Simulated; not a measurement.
## V_S in ZnS (F-43m), charge 0

Aim: the structure, spin and electronic states of V_S in ZnS (F-43m) with charge 0. The model is a cell of 36 host atoms with 1 S taken out.

Calculated with an electronic-structure code; plane-wave PAW DFT, r2SCAN; relaxation and single points of a defect supercell.

## 1. Set-up

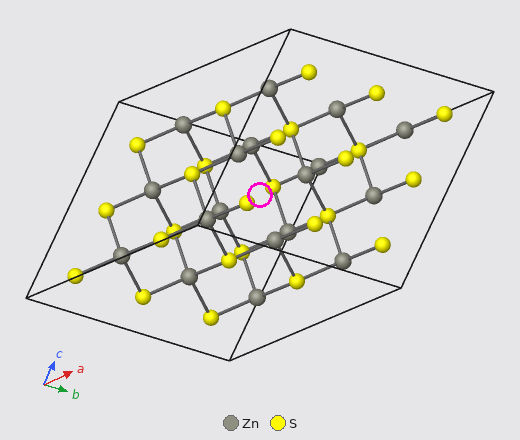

Start, viewed from a free direction; zinc grey, sulfur yellow. A ring marks the centre wherever it is empty. Some periodic images of atoms are drawn too.

The cell holds 35 atoms: 18 Zn and 17 S. Cell: a = 7.623 Å, b = 11.435 Å, c = 11.435 Å, α = 60.0°, β = 60.0°, γ = 60.0°. It derives from ZnS (space group F-43m). Nearest the centre at fractional (0.375, 0.583, 0.583): Zn34 at 2.33 Å, Zn16 at 2.33 Å, Zn28 at 2.33 Å, Zn32 at 2.33 Å, S15 at 3.81 Å, S33 at 3.81 Å, S11 at 3.81 Å, S27 at 3.81 Å.

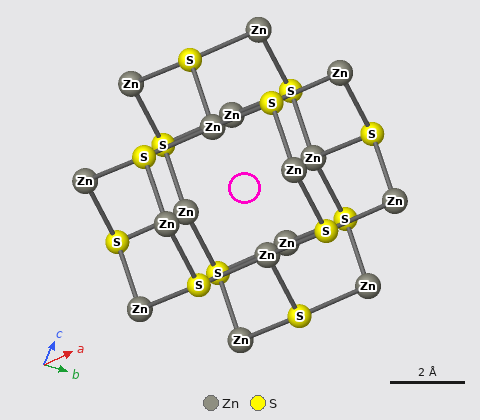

The atoms within 5 Å of the centre. A ring marks the centre wherever it is empty.

Known beforehand: the electronic dielectric constant, 6.09, and the static one, 9.21, computed on the host (DFPT, PBEsol, on the r2SCAN cell), and a cell off the functional's own equilibrium shifts the ionic part.

The cell's shortest repeat is 7.6 Å.

## 2. Geometry, r2SCAN

Each atom starts 0.05 Å or so off its site in a random direction: a symmetric start keeps its symmetry, and would miss off-centre moves and Jahn–Teller distortions. Forces are taken at one point at (¼, ¼, ¼).

q0.relax/input.yaml

```yaml
crystal:
  lattice:
    - [0.0, 5.39032245, 5.39032245]
    - [8.08548368, 0.0, 8.08548368]
    - [8.08548368, 8.08548368, 0.0]
  atoms:
    - { symbol: Zn, position: [0.0, 0.0, 0.0] }
    - { symbol: S, position: [0.375, 0.25, 0.25] }
    - { symbol: Zn, position: [0.0, 0.0, 0.33333333] }
    - { symbol: S, position: [0.375, 0.25, 0.58333333] }
    - { symbol: Zn, position: [0.0, 0.0, 0.66666667] }
    - { symbol: S, position: [0.375, 0.25, 0.91666667] }
    - { symbol: Zn, position: [0.0, 0.33333333, 0.0] }
    - { symbol: S, position: [0.375, 0.58333333, 0.25] }
    - { symbol: Zn, position: [0.0, 0.33333333, 0.33333333] }
    - { symbol: Zn, position: [0.0, 0.33333333, 0.66666667] }
    - { symbol: S, position: [0.375, 0.58333333, 0.91666667] }
    - { symbol: Zn, position: [0.0, 0.66666667, 0.0] }
    - { symbol: S, position: [0.375, 0.91666667, 0.25] }
    - { symbol: Zn, position: [0.0, 0.66666667, 0.33333333] }
    - { symbol: S, position: [0.375, 0.91666667, 0.58333333] }
    - { symbol: Zn, position: [0.0, 0.66666667, 0.66666667] }
    - { symbol: S, position: [0.375, 0.91666667, 0.91666667] }
    - { symbol: Zn, position: [0.5, 0.0, 0.0] }
    - { symbol: S, position: [0.875, 0.25, 0.25] }
    - { symbol: Zn, position: [0.5, 0.0, 0.33333333] }
    - { symbol: S, position: [0.875, 0.25, 0.58333333] }
    - { symbol: Zn, position: [0.5, 0.0, 0.66666667] }
    - { symbol: S, position: [0.875, 0.25, 0.91666667] }
    - { symbol: Zn, position: [0.5, 0.33333333, 0.0] }
    - { symbol: S, position: [0.875, 0.58333333, 0.25] }
    - { symbol: Zn, position: [0.5, 0.33333333, 0.33333333] }
    - { symbol: S, position: [0.875, 0.58333333, 0.58333333] }
    - { symbol: Zn, position: [0.5, 0.33333333, 0.66666667] }
    - { symbol: S, position: [0.875, 0.58333333, 0.91666667] }
    - { symbol: Zn, position: [0.5, 0.66666667, 0.0] }
    - { symbol: S, position: [0.875, 0.91666667, 0.25] }
    - { symbol: Zn, position: [0.5, 0.66666667, 0.33333333] }
    - { symbol: S, position: [0.875, 0.91666667, 0.58333333] }
    - { symbol: Zn, position: [0.5, 0.66666667, 0.66666667] }
    - { symbol: S, position: [0.875, 0.91666667, 0.91666667] }
  host:
    repeats: [2, 3, 3]
    atoms:
      - { symbol: Zn, position: [0.0, 0.0, 0.0] }
      - { symbol: S, position: [0.75, 0.75, 0.75] }
basis:
  ecutwfc: 500
  xc_grid: 2
hamiltonian:
  xc: r2scan
  pseudopotentials: { kind: paw, paw: { folder: soft_1 } }
kpoints:
  mp_grid: { grid: [1, 1, 1], shift: [0.25, 0.25, 0.25] }
scf:
  occupations: { method: fixed }
  max_iter: 60
output:
  forces: true
  charged_corrections:
    epsilon: 6.09
    static_epsilon: 9.21
    defect_position: [0.375, 0.583333, 0.583333]
relax:
  f_tol: 0.02
  max_steps: 80
  random_displacement: { amplitude: 0.05, seed: 4253 }
checkpoint:
  write: "../q0.relax.run"
  compress: false
  write_wavefunctions: true
  write_every: 100000
```

The run is started by

```sh
$ dft run input.yaml --threads 4 --pin off --max-ram 7536MiB --backend cpu --events-out ev --progress --plain --runs-dir out
```

Numbers of over 12 decimals in the logs are rounded to 6 here.

The log of the run:

```text
[... repeated set-up lines and file paths are left out, and long positions are rounded to six places ...]
Engine: dft, aarch64-unknown-linux-gnu
Pseudopotentials: kind: paw
Pseudopotential: Zn, paw, valence charge 12, recommended cutoff 500 eV (meta_gga), soft_1/Zn.paw
Pseudopotential: S, paw, valence charge 6, recommended cutoff 500 eV (meta_gga), soft_1/S.paw
Functional definition: r2SCAN
  parameter k0 = 0.174
  parameter k1 = 0.065
  parameter a1 = 4.9479
  exchange = r2scan_x(k0 = k0, k1 = k1, a1 = a1)
  correlation = r2scan_c
Crystal: 35 atoms, lattice volume = 704.785 Å³
Basis set: ecut = 500 eV, 17901 PW (Γ), exchange–correlation on 120×180×180 points (8 copies of the dense FFT grid, shifted against one another)
Bands: 194, of which v1, the nominal top of the filled ones, is band 159 counted from 1 (158 counted from 0)
Symmetry: 1 space group operations
k-points: 1
Non-local potential: Zn, projectors of the file, l = 0: 2, l = 1: 2, l = 2: 3, l = 3: 1
Non-local potential: S, projectors of the file, l = 0: 2, l = 1: 2, l = 2: 1
PAW form: soft (Blöchl's): semilocal exchange-correlation on the pseudo side does not see the compensation charge
PAW frozen core: Zn, regenerated for the run's functional (the file was generated under x = pbe(κ = 0.804, μ = 0.219515), c = pbe(β = 0.066725))
PAW frozen core: S, regenerated for the run's functional (the file was generated under x = pbe(κ = 0.804, μ = 0.219515), c = pbe(β = 0.066725))
PAW one-centre angular grid: Zn, 590 points (default); XC on 160 Gauss nodes
PAW one-centre angular grid: S, 302 points (default); XC on 160 Gauss nodes
Initial density: superposition of atomic densities (chi_scale 0.1, normalization cell, long waves kept (reshape's long-wave potential 0.16 eV rms))
Initial wavefunctions: pseudopotential atomic-orbital guess
Functional: x = r2scan, c = r2scan; τ floored in thin density (d = 2e-4 eV/Å³)
SCF iter   1: F=—  HF=-75292.135172 eV  |F-HF|=—  |Δ(HF+E_count)|=         —  Δρ=5.18e-2  dr2=1.02e1  dr2_τ=2.34e-1  ethr=3.10e-3  ⟨swp⟩=5.0  Hψ=710  notcnv=0  defer=31
preconditioner: auto → Resta (q_TF=auto, 2.389 Å⁻¹)  ε∞=5.5  [insulator: Δε(μ)=2.258 eV  Ē_g=11.784 eV  n_scr=166 (ndim 8)  ℏωp=24.9 eV  f_vac=0.004  ε∞_Penn≈5.5]
SCF iter   2: F=—  HF=-75291.257790 eV  |F-HF|=—  |Δ(HF+E_count)|=   8.77e-1  Δρ=1.77e-2  dr2=1.85e0  dr2_τ=2.57e-2  ethr=3.10e-3  ⟨swp⟩=2.0  Hψ=358  notcnv=0  defer=31
SCF iter   3: F=—  HF=-75291.375596 eV  |F-HF|=—  |Δ(HF+E_count)|=   1.18e-1  Δρ=1.26e-2  dr2=7.69e-1  dr2_τ=7.27e-3  ethr=5.82e-4  ⟨swp⟩=2.0  Hψ=307  notcnv=0  defer=33
SCF iter   4: F=—  HF=-75291.375780 eV  |F-HF|=—  |Δ(HF+E_count)|=   1.83e-4  Δρ=3.50e-3  dr2=6.66e-2  dr2_τ=6.15e-4  ethr=2.42e-4  ⟨swp⟩=3.0  Hψ=358  notcnv=0  defer=33
SCF iter   5: F=—  HF=-75291.385150 eV  |F-HF|=—  |Δ(HF+E_count)|=   9.37e-3  Δρ=1.03e-3  dr2=4.91e-3  dr2_τ=1.41e-4  ethr=2.10e-5  ⟨swp⟩=3.0  Hψ=309  notcnv=0  defer=33
SCF iter   6: F=—  HF=-75291.385500 eV  |F-HF|=—  |Δ(HF+E_count)|=   3.49e-4  Δρ=5.73e-4  dr2=1.50e-3  dr2_τ=1.19e-5  ethr=1.54e-6  ⟨swp⟩=2.0  Hψ=338  notcnv=0  defer=33
SCF iter   7: F=—  HF=-75291.385559 eV  |F-HF|=—  |Δ(HF+E_count)|=   5.92e-5  Δρ=2.40e-4  dr2=3.53e-4  dr2_τ=4.86e-6  ethr=4.71e-7  ⟨swp⟩=2.0  Hψ=307  notcnv=0  defer=33
SCF iter   8: F=—  HF=-75291.385483 eV  |F-HF|=—  |Δ(HF+E_count)|=   7.58e-5  Δρ=6.43e-5  dr2=2.42e-5  dr2_τ=1.96e-7  ethr=1.11e-7  ⟨swp⟩=2.0  Hψ=305  notcnv=0  defer=33
SCF iter   9: F=-75291.385485 eV  HF=-75291.385488 eV  |F-HF|=2.84e-6  |Δ(HF+E_count)|=   4.72e-6  Δρ=2.53e-5  dr2=2.90e-6  dr2_τ=4.47e-8  ethr=3.14e-9  ⟨swp⟩=5.0  Hψ=775  notcnv=0
SCF 1 converged in 9 iterations: F = -75291.385485 eV  dr2 = 2.90e-6
  greatest PAW one-centre occupation: 0.984 electrons in one spin orbital (limit 2), on the Zn atom at site 31 (counted from 0), in its partial waves of l = 2
relax step   1: F+E_penalty+E_count = -75291.38548491 eV  Δ(F+E_penalty+E_count) = +0.000e0 eV  max|allowed force component| = 6.973e-1 eV/Å  Δτ_max = 0.0000 Å  (9 SCF iters, dr2 threshold 1.00e-5 eV, accepted)
[... the SCF cycles and remarks between the steps are left out from here to the last step ...]
relax step   2: F+E_penalty+E_count = -75291.89186081 eV  Δ(F+E_penalty+E_count) = -5.064e-1 eV  max|allowed force component| = 3.754e-1 eV/Å  Δτ_max = 0.1685 Å  (7 SCF iters, dr2 threshold 3.04e-5 eV, accepted)
relax step   3: F+E_penalty+E_count = -75292.04476464 eV  Δ(F+E_penalty+E_count) = -1.529e-1 eV  max|allowed force component| = 1.240e-1 eV/Å  Δτ_max = 0.1385 Å  (7 SCF iters, dr2 threshold 8.81e-6 eV, accepted)
relax step   4: F+E_penalty+E_count = -75292.05662760 eV  Δ(F+E_penalty+E_count) = -1.186e-2 eV  max|allowed force component| = 7.297e-2 eV/Å  Δτ_max = 0.0277 Å  (7 SCF iters, dr2 threshold 1.68e-6 eV, accepted)
relax step   5: F+E_penalty+E_count = -75292.06791944 eV  Δ(F+E_penalty+E_count) = -1.129e-2 eV  max|allowed force component| = 9.311e-2 eV/Å  Δτ_max = 0.0747 Å  (7 SCF iters, dr2 threshold 5.81e-7 eV, accepted)
relax step   6: F+E_penalty+E_count = -75292.09274852 eV  Δ(F+E_penalty+E_count) = -2.483e-2 eV  max|allowed force component| = 2.072e-1 eV/Å  Δτ_max = 0.1953 Å  (8 SCF iters, dr2 threshold 3.00e-6 eV, accepted)
relax step   7: F+E_penalty+E_count = -75292.13006223 eV  Δ(F+E_penalty+E_count) = -3.731e-2 eV  max|allowed force component| = 2.225e-1 eV/Å  Δτ_max = 0.1940 Å  (6 SCF iters, dr2 threshold 4.29e-5 eV, accepted)
relax step   8: F+E_penalty+E_count = -75292.15717425 eV  Δ(F+E_penalty+E_count) = -2.711e-2 eV  max|allowed force component| = 1.072e-1 eV/Å  Δτ_max = 0.1936 Å  (6 SCF iters, dr2 threshold 4.95e-5 eV, accepted)
relax step   9: F+E_penalty+E_count = -75292.16737038 eV  Δ(F+E_penalty+E_count) = -1.020e-2 eV  max|allowed force component| = 5.054e-2 eV/Å  Δτ_max = 0.0873 Å  (7 SCF iters, dr2 threshold 2.66e-6 eV, accepted)
relax step  10: F+E_penalty+E_count = -75292.16949744 eV  Δ(F+E_penalty+E_count) = -2.127e-3 eV  max|allowed force component| = 1.412e-2 eV/Å  Δτ_max = 0.0206 Å  (6 SCF iters, dr2 threshold 5.68e-7 eV, accepted)
iter 1 solved again at ethr=8.83e-11 eV; its pass at ethr=3.10e-3 eV (dr2=2.81e-7 eV) is discarded
SCF iter   1: F=—  HF=-75292.169497 eV  |F-HF|=—  |Δ(HF+E_count)|=         —  Δρ=5.83e-6  dr2=2.81e-7  dr2_τ=4.94e-9  ethr=8.83e-11  ⟨swp⟩=1.0  Hψ=492  notcnv=0  defer=31
SCF iter   2: F=—  HF=-75292.169497 eV  |F-HF|=—  |Δ(HF+E_count)|=   5.83e-8  Δρ=3.34e-6  dr2=1.29e-7  dr2_τ=8.69e-10  ethr=8.83e-11  ⟨swp⟩=2.0  Hψ=304  notcnv=0  defer=31
SCF iter   3: F=-75292.169497 eV  HF=-75292.169498 eV  |F-HF|=5.43e-8  |Δ(HF+E_count)|=   6.00e-8  Δρ=3.20e-6  dr2=5.18e-8  dr2_τ=5.36e-10  ethr=3.14e-11  ⟨swp⟩=5.0  Hψ=663  notcnv=0
SCF 11 converged in 3 iterations: F = -75292.169497 eV  dr2 = 5.18e-8
relax step  11: F+E_penalty+E_count = -75292.16949747 eV  Δ(F+E_penalty+E_count) = -3.124e-8 eV  max|allowed force component| = 1.410e-2 eV/Å  Δτ_max = 0.0000 Å  (3 SCF iters, accepted)
NSCF: frozen V_eff on 1 k-points
the band table was solved once a step of the walk had ended and its energy, with any forces and stress, was formed, with the checks that follow a solve (983 applications of the Hamiltonian). They found nothing against the state; [...]
iter 1 solved again at ethr=1.63e-11 eV; its pass at ethr=3.10e-3 eV (dr2=5.17e-8 eV) is discarded
SCF iter   1: F=—  HF=-75292.169498 eV  |F-HF|=—  |Δ(HF+E_count)|=         —  Δρ=3.20e-6  dr2=5.18e-8  dr2_τ=5.36e-10  ethr=1.63e-11  ⟨swp⟩=1.0  Hψ=542  notcnv=0
SCF iter   2: F=-75292.169498 eV  HF=-75292.169498 eV  |F-HF|=4.98e-9  |Δ(HF+E_count)|=   1.19e-8  Δρ=1.23e-6  dr2=1.53e-8  dr2_τ=2.18e-10  ethr=1.63e-11  ⟨swp⟩=5.0  Hψ=662  notcnv=0
SCF 12 converged in 2 iterations: F = -75292.169498 eV  dr2 = 1.53e-8
NSCF: frozen V_eff on 1 k-points
the band table was solved once a step of the walk had ended and its energy, with any forces and stress, was formed, with the checks that follow a solve (663 applications of the Hamiltonian). They found nothing against the state; [...]
SCF converged after 2 iterations
Free energy (F): -75292.169498 eV
Harris-Foulkes:  -75292.169498 eV  (|F-HF|=4.98e-9)
Internal energy: -75292.169498 eV  (E = F + TS)
E sigma→0 (E₀):  -75292.169498 eV
Fermi energy:    5.158457 eV
--- Per-component energies (eV) ---
  E_band       = -105.373227
  E_kinetic    = 4410.730769
  E_local      = -40938.039937  (includes V_loc(G=0)·N_el)
  E_nonlocal   = 15460.175632
  E_hartree    = 15647.640425
  E_xc         = -2677.746251
  E_vxc        = -2426.515466  (∫ρ·V_xc dr)
  E_paw        = -44983.083988  (= ΣΔE_a)
  E_vpaw       = -8024.992111  (= ΣTr[D̂ρ^β])
  E_aug_tail   = 0.001285  (compensation charges beyond the density's cutoff)
  E_vtau       = 117.991618  (kinetic-family band-sum trace: ∫τ·v_τ [+ j·A + Jᵃ·Aᵃ] dr)
  E_ewald      = -22206.694295
  E_core_change = -5.153138  (= ΣΔE_core)
  E_smearing   = -0.000000  (= −TS)
  E_closure    = -0.000000  (closes the sum)
  Σ components = -75292.169498   (vs F -75292.169498, Δ=0.00e0)
--- Forces (eV/Å), atoms counted from 1 ---
  atom   1  Zn    -0.00070545    -0.00181684     0.00097871
  atom   2  S      0.00235517     0.00006165     0.00087942
  atom   3  Zn    -0.00117652     0.00209230    -0.00187491
  atom   4  S      0.00454814    -0.00276533     0.01127123
  atom   5  Zn     0.00006365     0.00394146    -0.00158518
  atom   6  S      0.00132255    -0.00290717     0.00240293
  atom   7  Zn    -0.00415074    -0.00060804    -0.00107570
  atom   8  S      0.00554769     0.00371090    -0.00301403
  atom   9  Zn    -0.00151950     0.00168669    -0.00328155
  atom  10  Zn    -0.00186056     0.00409935    -0.00219443
  atom  11  S      0.00050474     0.00441281    -0.00192930
  atom  12  Zn    -0.00045039    -0.00214010     0.00234544
  atom  13  S      0.00685509    -0.00290599     0.00041851
  atom  14  Zn    -0.00148276     0.00033537     0.00327250
  atom  15  S     -0.00023155    -0.00033112     0.00377589
  atom  16  Zn     0.01162001    -0.00477148    -0.01085093
  atom  17  S     -0.00093517     0.00237533     0.00171565
  atom  18  Zn    -0.00649906    -0.00159877     0.00042612
  atom  19  S      0.00166385     0.00087879     0.00003127
  atom  20  Zn     0.00161637     0.00108388    -0.00005112
  atom  21  S      0.00395590    -0.00688624     0.00415431
  atom  22  Zn    -0.00113696     0.00309844    -0.00862439
  atom  23  S      0.00078100    -0.00230389    -0.00006659
  atom  24  Zn     0.00061915     0.00312472     0.00052693
  atom  25  S     -0.00378465     0.00919437     0.00535936
  atom  26  Zn    -0.00116203    -0.00113168    -0.00356426
  atom  27  S     -0.00653519     0.00051344     0.00016417
  atom  28  Zn    -0.00769969     0.01038258    -0.01409193
  atom  29  S      0.00069782     0.00110665    -0.00061603
  atom  30  Zn    -0.00000924    -0.00564065     0.00193647
  atom  31  S      0.00045681     0.00032811    -0.00358745
  atom  32  Zn    -0.01109962    -0.01382059     0.01196705
  atom  33  S     -0.00211533    -0.00303071     0.00515276
  atom  34  Zn     0.00621809     0.00084385     0.00201197
  atom  35  S      0.00419994    -0.00016668    -0.00184588
  max |Σ_I F_I| component: 5.37e-4 eV/Å
--- Band table (eV) ---
  k-point 0: bands = ["-8.2173", "-7.6969", "-7.6427", "-7.6221", [... 186 left out ...] "12.2651", "12.3405", "12.3833", "12.4831"]
--- Relaxed structure (11 steps of the walk, 11 accepted, 0 SCFs on fresh bases) ---
  F+E_penalty+E_count = -75292.16949747 eV   max|allowed force component| = 1.410e-2 eV/Å
  atoms:
    - { symbol: Zn, position: [0.001397, 0.000351, -0.000843] }
    - { symbol: S, position: [0.368074, 0.250708, 0.249422] }
    - { symbol: Zn, position: [-0.000283, 0.000217, 0.333848] }
    - { symbol: S, position: [0.375646, 0.251607, 0.582575] }
    - { symbol: Zn, position: [-0.014641, 0.005756, 0.666665] }
    - { symbol: S, position: [0.374239, 0.256576, 0.907784] }
    - { symbol: Zn, position: [-0.000395, 0.335315, -0.001139] }
    - { symbol: S, position: [0.375595, 0.583862, 0.250467] }
    - { symbol: Zn, position: [-0.008571, 0.335968, 0.334392] }
    - { symbol: Zn, position: [-0.002201, 0.330183, 0.664529] }
    - { symbol: S, position: [0.367693, 0.585122, 0.922026] }
    - { symbol: Zn, position: [-0.014938, 0.667890, 0.004795] }
    - { symbol: S, position: [0.374265, 0.908695, 0.255562] }
    - { symbol: Zn, position: [-0.002277, 0.665725, 0.328746] }
    - { symbol: S, position: [0.367809, 0.923191, 0.583811] }
    - { symbol: Zn, position: [0.097740, 0.638930, 0.637156] }
    - { symbol: S, position: [0.377947, 0.916754, 0.915506] }
    - { symbol: Zn, position: [0.496360, 0.002567, 0.001682] }
    - { symbol: S, position: [0.871918, 0.250015, 0.248661] }
    - { symbol: Zn, position: [0.499009, -0.000326, 0.331309] }
    - { symbol: S, position: [0.849737, 0.259313, 0.584536] }
    - { symbol: Zn, position: [0.515812, -0.001660, 0.664423] }
    - { symbol: S, position: [0.873803, 0.250764, 0.915484] }
    - { symbol: Zn, position: [0.499022, 0.332697, -0.001603] }
    - { symbol: S, position: [0.848650, 0.585924, 0.258422] }
    - { symbol: Zn, position: [0.496330, 0.333398, 0.331973] }
    - { symbol: S, position: [0.883460, 0.582326, 0.580996] }
    - { symbol: Zn, position: [0.463245, 0.374278, 0.651412] }
    - { symbol: S, position: [0.893334, 0.584361, 0.901431] }
    - { symbol: Zn, position: [0.515936, 0.665662, -0.002881] }
    - { symbol: S, position: [0.873770, 0.916746, 0.249492] }
    - { symbol: Zn, position: [0.461744, 0.652202, 0.374644] }
    - { symbol: S, position: [0.893095, 0.902863, 0.583031] }
    - { symbol: Zn, position: [0.524789, 0.683151, 0.681976] }
    - { symbol: S, position: [0.872036, 0.918352, 0.917124] }
```

Wall time 2.2 min (4 threads of Arm Neoverse V1, shared host); peak memory 1.5 GiB.

(Part 1 of 2 ends here.)

[Logs are printed without paths, hosts, clocks, repeated set-up lines and the standing remarks that a program may print on its own settings, such as how far it seeks lower states.]

[Hosts, paths, dates, database ids (printed as entryN), source tags and the programs' standing remarks are cut or masked in the printed files.]

[A defect's name tells the site on which it was built; relaxed atoms can leave that site.]

[For some hosts the program warned that the k-mesh of the response run may be too coarse for force constants and the static dielectric constant; such warnings are not shown here.]
